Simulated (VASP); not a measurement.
**MnSi: magnetic orders**

Wanted: the lowest of several collinear orders of MnSi. The start is a cell from a database of measured crystal structures.

Calculated with VASP 6.6.1; SCAN, DFT+U (Mn d 3 eV), spin-polarised, from parallel moments; plane waves and PAW (Mn_pv, Si), in the first sound run; inputs show where later runs differ.

The database entry behind the starting cell differs from later determinations by our own check (0.1 to 0.3 % short, probably kX units), so it need not match the best structure at ambient conditions.

### Step 1. Set-up

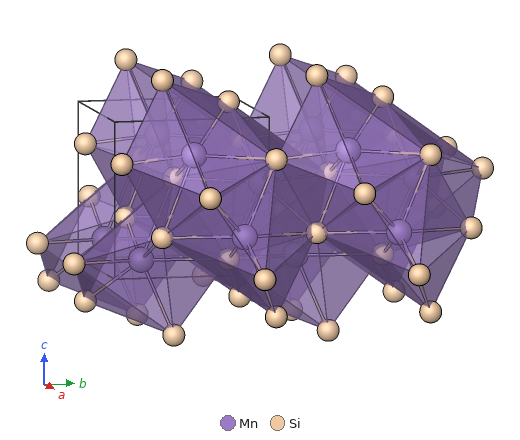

Start, viewed slightly off an axis; manganese light purple, silicon light orange. 2×2×1 cells are drawn. Some periodic images of atoms are drawn too.

### Step 2. Magnetic order, start order fm, signs ++++

Each run starts from other signs of the moments at the same geometry and cutoff; gentle mixing helps it keep them. Any wave vector in a name is a fraction of the reciprocal vectors of the first cell as typed.

Contents of INCAR:

```
SYSTEM = MnSi
PREC = Normal
ENCUT = 350
EDIFF = 1E-06
NELM = 150
ISMEAR = 0
SIGMA = 0.05
LREAL = .FALSE.
ALGO = Normal
METAGGA = SCAN
LASPH = .TRUE.
NBANDS = 48
ISPIN = 2
MAGMOM = 4 4 4 4 0 0 0 0
LDAU = .TRUE.
LDAUTYPE = 2
LDAUL = 2 -1
LDAUU = 3 0
LDAUJ = 0 0
LDAUPRINT = 1
LMAXMIX = 4
LORBIT = 11
LWAVE = .FALSE.
LCHARG = .TRUE.
AMIX = 0.2
BMIX = 1E-04
AMIX_MAG = 0.8
BMIX_MAG = 1E-04
```

Contents of POSCAR:

```
MnSi
1.0
    4.5480000000      0.0000000000      0.0000000000
    0.0000000000      4.5480000000      0.0000000000
    0.0000000000      0.0000000000      4.5480000000
Mn Si
4 4
Direct
    0.8620000000      0.6380000000      0.3620000000
    0.6380000000      0.3620000000      0.8620000000
    0.3620000000      0.8620000000      0.6380000000
    0.1380000000      0.1380000000      0.1380000000
    0.1540000000      0.3460000000      0.6540000000
    0.3460000000      0.6540000000      0.1540000000
    0.6540000000      0.1540000000      0.3460000000
    0.8460000000      0.8460000000      0.8460000000
```

Contents of KPOINTS:

```
Automatic mesh
0
Gamma
4 4 4
0 0 0
```

PAW data sets: Mn_pv and Si (PBE family, release 64).

Command:

```console
$ mpirun -np 1 vasp_std
```

Output:

```text
[banner, memory and clock lines left out]
running    1 mpi-ranks, on    1 nodes
 distrk:  each k-point on    1 cores,    1 groups
 distr:  one band on    1 cores,    1 groups

 POSCAR found type information on POSCAR MnSi
 POSCAR found :  2 types and       8 ions
|                                                                             |
|               ----> ADVICE to this user running VASP <----                  |
|                                                                             |
|     You enforced a specific xc type in the INCAR file but a different       |
|     [... a line on the potential file left out ...]
|     I HOPE YOU KNOW WHAT YOU ARE DOING!                                     |
|                                                                             |

 LDA part: xc-table for (None), standard interpolation
 POSCAR, INCAR and KPOINTS ok, starting setup
 FFT: planning ... GRIDC
 FFT: planning ... GRID_SOFT
 FFT: planning ... GRID
 WAVECAR not read
 entering main loop
       N       E                     dE             d eps       ncg     rms          rms(c)
DAV:   1     0.649413512187E+03    0.64941E+03   -0.29857E+04  2248   0.134E+03
DAV:   2    -0.676335108199E+02   -0.71705E+03   -0.68298E+03  2120   0.441E+02
DAV:   3    -0.117745316151E+03   -0.50112E+02   -0.48607E+02  2368   0.130E+02
DAV:   4    -0.118953261260E+03   -0.12079E+01   -0.12020E+01  2520   0.199E+01
DAV:   5    -0.118974713086E+03   -0.21452E-01   -0.21448E-01  2376   0.288E+00    0.384E+01
DAV:   6    -0.105902106838E+03    0.13073E+02   -0.29783E+01  2400   0.457E+01    0.160E+01
DAV:   7    -0.106093265777E+03   -0.19116E+00   -0.26196E+00  2280   0.884E+00    0.126E+01
DAV:   8    -0.106283347666E+03   -0.19008E+00   -0.76200E-01  2408   0.419E+00    0.842E+00
DAV:   9    -0.106263329072E+03    0.20019E-01   -0.47291E-01  2176   0.401E+00    0.232E+00
DAV:  10    -0.106279005480E+03   -0.15676E-01   -0.84194E-02  2232   0.182E+00    0.941E-01
DAV:  11    -0.106285863565E+03   -0.68581E-02   -0.31865E-02  2416   0.108E+00    0.363E-01
DAV:  12    -0.106286294491E+03   -0.43093E-03   -0.33245E-03  2240   0.341E-01    0.251E-01
DAV:  13    -0.106286538634E+03   -0.24414E-03   -0.12884E-03  2568   0.184E-01    0.123E-01
DAV:  14    -0.106286424991E+03    0.11364E-03   -0.33965E-04  2256   0.966E-02    0.654E-02
DAV:  15    -0.106286388911E+03    0.36079E-04   -0.82039E-05  2504   0.628E-02    0.249E-02
DAV:  16    -0.106286366140E+03    0.22771E-04   -0.19043E-05  2176   0.285E-02    0.114E-02
DAV:  17    -0.106286399017E+03   -0.32877E-04   -0.98167E-06  2160   0.160E-02    0.576E-03
DAV:  18    -0.106286412184E+03   -0.13167E-04   -0.28403E-06  1664   0.867E-03    0.272E-03
DAV:  19    -0.106286419741E+03   -0.75561E-05   -0.15784E-06  1536   0.648E-03    0.193E-03
DAV:  20    -0.106286425231E+03   -0.54904E-05   -0.60038E-07  1104   0.363E-03    0.120E-03
DAV:  21    -0.106286425773E+03   -0.54179E-06   -0.38482E-07  1056   0.310E-03
   1 F= -.10628643E+03 E0= -.10628509E+03  d E =-.266661E-02  mag=    10.7809
```

Run time: 2.2 min. Hardware: 1 MPI rank of Intel Xeon Platinum 8259CL at 2.50GHz (Skylake/Cascade Lake), shared host; peak memory 0.17 GiB.

Lines that name or quote the potential files are left out of all logs, and their timing lines are given in words.

OUTCAR, selected parts (step 2):

```text
ion  position               nearest neighbor table
   1  0.862  0.638  0.362-   5 2.30   6 2.40   7 2.40   8 2.40   7 2.53   8 2.53   6 2.53   2 2.79
                             2 2.79   3 2.79   4 2.79   3 2.79   4 2.79
   2  0.638  0.362  0.862-   6 2.30   5 2.40   7 2.40   8 2.40   5 2.53   7 2.53   8 2.53   1 2.79
                             1 2.79   3 2.79   3 2.79   4 2.79   4 2.79
   3  0.362  0.862  0.638-   7 2.30   6 2.40   5 2.40   8 2.40   6 2.53   5 2.53   8 2.53   1 2.79
                             4 2.79   2 2.79   2 2.79   1 2.79   4 2.79
   4  0.138  0.138  0.138-   8 2.30   6 2.40   7 2.40   5 2.40   6 2.53   5 2.53   7 2.53   2 2.79
                             3 2.79   1 2.79   3 2.79   1 2.79   2 2.79
   5  0.154  0.346  0.654-   1 2.30   2 2.40   3 2.40   4 2.40   3 2.53   4 2.53   2 2.53   8 2.81
                             6 2.81   6 2.81   8 2.81   7 2.81   7 2.81
   6  0.346  0.654  0.154-   2 2.30   1 2.40   3 2.40   4 2.40   1 2.53   3 2.53   4 2.53   8 2.81
                             5 2.81   5 2.81   7 2.81   7 2.81   8 2.81
   7  0.654  0.154  0.346-   3 2.30   2 2.40   1 2.40   4 2.40   2 2.53   1 2.53   4 2.53   8 2.81
                             8 2.81   5 2.81   6 2.81   6 2.81   5 2.81
   8  0.846  0.846  0.846-   4 2.30   2 2.40   3 2.40   1 2.40   2 2.53   1 2.53   3 2.53   5 2.81
                             6 2.81   7 2.81   7 2.81   5 2.81   6 2.81

  LATTYP: Found a simple cubic cell.
 ALAT       =     4.5480000000

 Subroutine GETGRP returns: Found 12 space group operations
 (whereof  3 operations were pure point group operations)

The static configuration has the point symmetry C_3 .
 The point group associated with its full space group is T   .

 Found     11 irreducible k-points:

   k-points           NKPTS =     11   k-points in BZ     NKDIM =     11   number of bands    NBANDS=     48

   dimension x,y,z NGX =    24 NGY =   24 NGZ =   24
   dimension x,y,z NGXF=    48 NGYF=   48 NGZF=   48

   ENCUT  =  350.0 eV  25.72 Ry    5.07 a.u.   6.94  6.94  6.94*2*pi/ulx,y,z

   NELECT =      68.0000    total number of electrons

 k-points in reciprocal lattice and weights: Automatic mesh
   0.00000000  0.00000000  0.00000000       0.016
   0.25000000  0.00000000  0.00000000       0.094
   0.50000000  0.00000000  0.00000000       0.047
   0.25000000  0.25000000  0.00000000       0.188
   0.50000000  0.25000000  0.00000000       0.094
  -0.25000000  0.50000000  0.00000000       0.094
   0.50000000  0.50000000  0.00000000       0.047
   0.25000000  0.25000000  0.25000000       0.125
   0.50000000  0.25000000  0.25000000       0.188
   0.50000000  0.50000000  0.25000000       0.094
   0.50000000  0.50000000  0.50000000       0.016

atom =   1  type =  1  l = 2

 onsite density matrix

spin component  1

  0.8430 -0.0122  0.0039  0.0122  0.0031
 -0.0122  0.8430 -0.0046  0.0122  0.0019
  0.0039 -0.0046  0.8275 -0.0007  0.0000
  0.0122  0.0122 -0.0007  0.8430  0.0049
  0.0031  0.0019  0.0000  0.0049  0.8275

spin component  2

  0.2152 -0.0033  0.0099  0.0033 -0.0196
 -0.0033  0.2152  0.0120  0.0033  0.0184
  0.0099  0.0120  0.1961  0.0219  0.0000
  0.0033  0.0033  0.0219  0.2152 -0.0012
 -0.0196  0.0184  0.0000 -0.0012  0.1961

 occupancies and eigenvectors

  o =  0.1782  v =  0.0000  0.0000  0.0000  0.0000  0.0000 -0.4356  0.1103  0.5651 -0.3254 -0.6106      0.0000  0.0000  0.0000  0.0000  0.0000  0.0000  0.0000  0.0000  0.0000  0.0000
  o =  0.1782  v =  0.0000  0.0000  0.0000  0.0000  0.0000  0.1242 -0.4393  0.6106 -0.3152  0.5651      0.0000  0.0000  0.0000  0.0000  0.0000  0.0000  0.0000  0.0000  0.0000  0.0000
  o =  0.2085  v =  0.0000  0.0000  0.0000  0.0000  0.0000 -0.5774 -0.5774 -0.0000  0.5774 -0.0000      0.0000  0.0000  0.0000  0.0000  0.0000  0.0000  0.0000  0.0000  0.0000  0.0000
  o =  0.2365  v =  0.0000  0.0000  0.0000  0.0000  0.0000 -0.6169  0.0621 -0.4349 -0.5548  0.3444      0.0000  0.0000  0.0000  0.0000  0.0000  0.0000  0.0000  0.0000  0.0000  0.0000
  o =  0.2365  v =  0.0000  0.0000  0.0000  0.0000  0.0000  0.2844 -0.6765 -0.3444 -0.3920 -0.4349      0.0000  0.0000  0.0000  0.0000  0.0000  0.0000  0.0000  0.0000  0.0000  0.0000
  o =  0.8185  v =  0.5774  0.5774  0.0000 -0.5774 -0.0000  0.0000  0.0000  0.0000  0.0000  0.0000      0.0000  0.0000  0.0000  0.0000  0.0000  0.0000  0.0000  0.0000  0.0000  0.0000
  o =  0.8262  v =  0.1265 -0.1587 -0.9772 -0.0322  0.0534  0.0000  0.0000  0.0000  0.0000  0.0000      0.0000  0.0000  0.0000  0.0000  0.0000  0.0000  0.0000  0.0000  0.0000  0.0000
  o =  0.8262  v =  0.1102  0.0545 -0.0534  0.1647 -0.9772  0.0000  0.0000  0.0000  0.0000  0.0000      0.0000  0.0000  0.0000  0.0000  0.0000  0.0000  0.0000  0.0000  0.0000  0.0000
  o =  0.8565  v = -0.6030 -0.1525 -0.0395 -0.7556 -0.2017  0.0000  0.0000  0.0000  0.0000  0.0000      0.0000  0.0000  0.0000  0.0000  0.0000  0.0000  0.0000  0.0000  0.0000  0.0000
  o =  0.8565  v =  0.5243 -0.7844  0.2017 -0.2601 -0.0395  0.0000  0.0000  0.0000  0.0000  0.0000      0.0000  0.0000  0.0000  0.0000  0.0000  0.0000  0.0000  0.0000  0.0000  0.0000

atom =   2  type =  1  l = 2

 onsite density matrix

spin component  1

  0.8430  0.0122  0.0039 -0.0122  0.0031
  0.0122  0.8430  0.0046  0.0122 -0.0019
  0.0039  0.0046  0.8275  0.0007  0.0000
 -0.0122  0.0122  0.0007  0.8430 -0.0049
  0.0031 -0.0019  0.0000 -0.0049  0.8275

spin component  2

  0.2152  0.0033  0.0099 -0.0033 -0.0196
  0.0033  0.2152 -0.0120  0.0033 -0.0184
  0.0099 -0.0120  0.1961 -0.0219  0.0000
 -0.0033  0.0033 -0.0219  0.2152  0.0012
 -0.0196 -0.0184  0.0000  0.0012  0.1961

 occupancies and eigenvectors

  o =  0.1782  v =  0.0000  0.0000  0.0000  0.0000  0.0000 -0.2419  0.2107  0.8283  0.4526 -0.0784      0.0000  0.0000  0.0000  0.0000  0.0000  0.0000  0.0000  0.0000  0.0000  0.0000
  o =  0.1782  v =  0.0000  0.0000  0.0000  0.0000  0.0000  0.3830  0.4010  0.0784  0.0180  0.8283      0.0000  0.0000  0.0000  0.0000  0.0000  0.0000  0.0000  0.0000  0.0000  0.0000
  o =  0.2085  v =  0.0000  0.0000  0.0000  0.0000  0.0000  0.5774 -0.5774 -0.0000  0.5774 -0.0000      0.0000  0.0000  0.0000  0.0000  0.0000  0.0000  0.0000  0.0000  0.0000  0.0000
  o =  0.2365  v =  0.0000  0.0000  0.0000  0.0000  0.0000 -0.1275  0.5141 -0.5331  0.6416 -0.1534      0.0000  0.0000  0.0000  0.0000  0.0000  0.0000  0.0000  0.0000  0.0000  0.0000
  o =  0.2365  v =  0.0000  0.0000  0.0000  0.0000  0.0000 -0.6672 -0.4441 -0.1534  0.2232  0.5331      0.0000  0.0000  0.0000  0.0000  0.0000  0.0000  0.0000  0.0000  0.0000  0.0000
[...]
-0.0122  0.8430  0.0046 -0.0122 -0.0019
 -0.0039  0.0046  0.8275 -0.0007  0.0000
 -0.0122 -0.0122 -0.0007  0.8430  0.0049
 -0.0031 -0.0019  0.0000  0.0049  0.8275

spin component  2

  0.2152 -0.0033 -0.0099 -0.0033  0.0196
 -0.0033  0.2152 -0.0120 -0.0033 -0.0184
 -0.0099 -0.0120  0.1961  0.0219  0.0000
 -0.0033 -0.0033  0.0219  0.2152 -0.0012
  0.0196 -0.0184  0.0000 -0.0012  0.1961

 occupancies and eigenvectors

  o =  0.1782  v =  0.0000  0.0000  0.0000  0.0000  0.0000 -0.4518  0.1977 -0.4284  0.2541  0.7132      0.0000  0.0000  0.0000  0.0000  0.0000  0.0000  0.0000  0.0000  0.0000  0.0000
  o =  0.1782  v =  0.0000  0.0000  0.0000  0.0000  0.0000  0.0325 -0.4075 -0.7132  0.3750 -0.4284      0.0000  0.0000  0.0000  0.0000  0.0000  0.0000  0.0000  0.0000  0.0000  0.0000
  o =  0.2085  v =  0.0000  0.0000  0.0000  0.0000  0.0000 -0.5774 -0.5774 -0.0000 -0.5774 -0.0000      0.0000  0.0000  0.0000  0.0000  0.0000  0.0000  0.0000  0.0000  0.0000  0.0000
  o =  0.2365  v =  0.0000  0.0000  0.0000  0.0000  0.0000 -0.6781  0.3032  0.2804  0.3748 -0.4787      0.0000  0.0000  0.0000  0.0000  0.0000  0.0000  0.0000  0.0000  0.0000  0.0000
  o =  0.2365  v =  0.0000  0.0000  0.0000  0.0000  0.0000  0.0413 -0.6079  0.4787  0.5665  0.2804      0.0000  0.0000  0.0000  0.0000  0.0000  0.0000  0.0000  0.0000  0.0000  0.0000
  o =  0.8185  v =  0.5774  0.5774  0.0000  0.5774  0.0000  0.0000  0.0000  0.0000  0.0000  0.0000      0.0000  0.0000  0.0000  0.0000  0.0000  0.0000  0.0000  0.0000  0.0000  0.0000
  o =  0.8262  v =  0.1331 -0.1551  0.9786  0.0220  0.0065  0.0000  0.0000  0.0000  0.0000  0.0000      0.0000  0.0000  0.0000  0.0000  0.0000  0.0000  0.0000  0.0000  0.0000  0.0000
  o =  0.8262  v = -0.1022 -0.0641  0.0065  0.1664 -0.9786  0.0000  0.0000  0.0000  0.0000  0.0000      0.0000  0.0000  0.0000  0.0000  0.0000  0.0000  0.0000  0.0000  0.0000  0.0000
  o =  0.8565  v = -0.7877  0.2778  0.1386  0.5100  0.1517  0.0000  0.0000  0.0000  0.0000  0.0000      0.0000  0.0000  0.0000  0.0000  0.0000  0.0000  0.0000  0.0000  0.0000  0.0000
  o =  0.8565  v = -0.1341  0.7492  0.1517 -0.6152 -0.1386  0.0000  0.0000  0.0000  0.0000  0.0000      0.0000  0.0000  0.0000  0.0000  0.0000  0.0000  0.0000  0.0000  0.0000  0.0000

 average (electrostatic) potential at core
       1 -68.5903       2 -68.5903       3 -68.5903       4 -68.5903       5 -81.2042
       6 -81.2042       7 -81.2042       8 -81.2042

 E-fermi :  11.3683

 spin component 1
 k-point     1 :       0.0000    0.0000    0.0000
  band No.  band energies     occupation
    ...
     35       8.8222      1.00000
     36       8.8222      1.00000
     37       9.7373      1.00000
     38       9.7373      1.00000
     39       9.7373      1.00000
     40      13.1968      0.00000
     41      13.1968      0.00000
     42      13.1968      0.00000
     43      13.8462      0.00000
     44      13.8462      0.00000
    ...

 k-point     2 :       0.2500    0.0000    0.0000
  band No.  band energies     occupation
    ...
     35       8.7155      1.00000
     36       8.8829      1.00000
     37       9.5479      1.00000
     38       9.5522      1.00000
     39      11.2181      0.99999
     40      12.0035      0.00000
     41      12.1316      0.00000
     42      12.4286      0.00000
     43      13.0359      0.00000
     44      14.5405      0.00000
    ...

 k-point     3 :       0.5000    0.0000    0.0000
  band No.  band energies     occupation
    ...
     36       8.8400      1.00000
     37       9.3021      1.00000
     38       9.3021      1.00000
     39      11.2658      0.99813
     40      11.2658      0.99813
     41      11.7611      0.00000
     42      11.7611      0.00000
     43      15.3125      0.00000
     44      15.3125      0.00000
     45      15.4975      0.00000
    ...

 k-point     4 :       0.2500    0.2500    0.0000
  band No.  band energies     occupation
    ...
     35       8.5403      1.00000
     36       8.7646      1.00000
     37       9.3478      1.00000
     38       9.6128      1.00000
     39      11.1731      1.00000
     40      12.0556      0.00000
     41      12.4441      0.00000
     42      12.7033      0.00000
     43      13.1085      0.00000
     44      13.7353      0.00000
    ...

 k-point     5 :       0.5000    0.2500    0.0000
  band No.  band energies     occupation
    ...
     34       8.1650      1.00000
     35       8.6584      1.00000
     36       8.6584      1.00000
     37       9.2650      1.00000
     38       9.2650      1.00000
     39      11.5082      0.00004
     40      11.5082      0.00004
     41      12.8741      0.00000
     42      12.8741      0.00000
     43      13.4691      0.00000
    ...

 k-point     6 :      -0.2500    0.5000    0.0000
  band No.  band energies     occupation
    ...
     36       8.6829      1.00000
     37       9.5039      1.00000
     38       9.5039      1.00000
     39      11.1203      1.00000
     40      11.1203      1.00000
     41      13.0304      0.00000
     42      13.0304      0.00000
     43      13.5936      0.00000
     44      13.5936      0.00000
     45      14.4089      0.00000
    ...

  Total       10.1299058     10.1299058     10.1299058     -0.0000000     -0.0000000     -0.0000000
  in kB      172.5260265    172.5260265    172.5260265     -0.0000000     -0.0000000     -0.0000000
  external PRESSURE =     172.5260265 kB  Pullay stress =       0.0000000 kB

  energy-cutoff  :      350.00
  volume of cell :       94.07
      direct lattice vectors                 reciprocal lattice vectors
     4.548000000  0.000000000  0.000000000     0.219876869  0.000000000  0.000000000
     0.000000000  4.548000000  0.000000000     0.000000000  0.219876869  0.000000000
     0.000000000  0.000000000  4.548000000     0.000000000  0.000000000  0.219876869

 POSITION                                       TOTAL-FORCE (eV/Angst)
 -----------------------------------------------------------------------------------
      3.92038      2.90162      1.64638        -0.427391      0.427391     -0.427391
      2.90162      1.64638      3.92038         0.427391     -0.427391     -0.427391
      1.64638      3.92038      2.90162        -0.427391     -0.427391      0.427391
      0.62762      0.62762      0.62762         0.427391      0.427391      0.427391
      0.70039      1.57361      2.97439         0.051889     -0.051889      0.051889
      1.57361      2.97439      0.70039        -0.051889      0.051889      0.051889
      2.97439      0.70039      1.57361         0.051889      0.051889     -0.051889
      3.84761      3.84761      3.84761        -0.051889     -0.051889     -0.051889
 -----------------------------------------------------------------------------------
    total drift:                                0.000010     -0.000003      0.000001

  FREE ENERGIE OF THE ION-ELECTRON SYSTEM (eV)
  ---------------------------------------------------
  free  energy   TOTEN  =      -106.2864257728 eV

  energy  without entropy=     -106.2837591665  energy(sigma->0) =     -106.28509247

 total charge
# of ion       s       p       d       tot
------------------------------------------
    1        0.376   6.407   5.188  11.971
    2        0.376   6.407   5.188  11.971
    3        0.376   6.407   5.188  11.971
    4        0.376   6.407   5.188  11.971
    5        0.747   0.940   0.000   1.687
    6        0.747   0.940   0.000   1.687
    7        0.747   0.940   0.000   1.687
    8        0.747   0.940   0.000   1.687
--------------------------------------------------
tot          4.489  29.390  20.753  54.631

 magnetization (x)
# of ion       s       p       d       tot
------------------------------------------
    1        0.000   0.006   3.142   3.149
    2        0.000   0.006   3.142   3.149
    3        0.000   0.006   3.142   3.149
    4        0.000   0.006   3.142   3.149
    5       -0.064  -0.185   0.000  -0.249
    6       -0.064  -0.185   0.000  -0.249
    7       -0.064  -0.185   0.000  -0.249
    8       -0.064  -0.185   0.000  -0.249
--------------------------------------------------
tot         -0.255  -0.715  12.569  11.598

[... 6 further parts left out ...]
```

The magnetic state follows from one typed start and may not be the lowest. The k-mesh is coarse for a metal. A U on the itinerant d states of such a compound is hard to justify; it moves the bands at the Fermi level and favours large moments. The PAW data sets were made with PBE, which is usual practice but a small mismatch for other functionals.

This step gave:

```
electronic cycles                                 : 21
electrons                                         : 68
free energy (TOTEN)                               : -106.2864 eV
energy at zero smearing                           : -106.2851 eV
Fermi energy                                      : 11.37 eV
moment of the cell, from the last line of the log : 10.78 μB
metallic                                          : yes
```

Spin moment in the PAW sphere by atom:

| atom | spin moment in the PAW sphere (μB) |
| --- | --- |
| Mn1 | 3.15 |
| Mn2 | 3.15 |
| Mn3 | 3.15 |
| Mn4 | 3.15 |
| Si5 | -0.25 |
| Si6 | -0.25 |
| Si7 | -0.25 |
| Si8 | -0.25 |

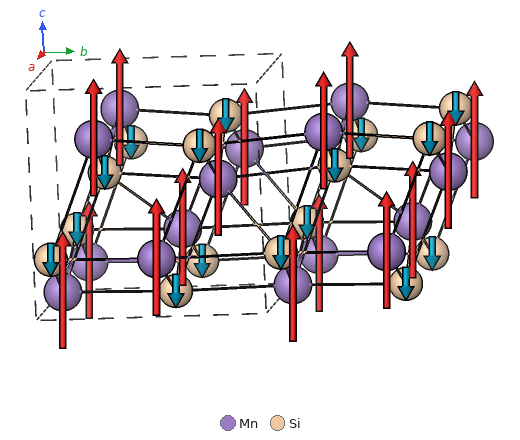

Spin moment in the PAW sphere as arrows, the longest 3.15 μB. Up and down stand for the sign. Arrows give size and sign along the axis of quantisation, drawn up and down the page. Each arrow also spans its atom, so small moments look longer than they are. The two directions have two colours. 2×2×1 cells are drawn.

(Continued in part 2 of 4.)

[Lines on the potential files, build, host, timing and source positions are cut from VASP's logs without a mark.]

[Logs are printed without paths, hosts, clocks, repeated set-up lines and the standing remarks that a program may print on its own settings, such as how far it seeks lower states.]

[Hosts, paths, dates, database ids (printed as entryN), source tags and the programs' standing remarks are cut or masked in the printed files.]

[Runs that stopped without an error message from VASP are left out.]

[In band tables of VASP the shares of atoms and orbitals are scaled to a sum of 1 inside the atoms' spheres.]
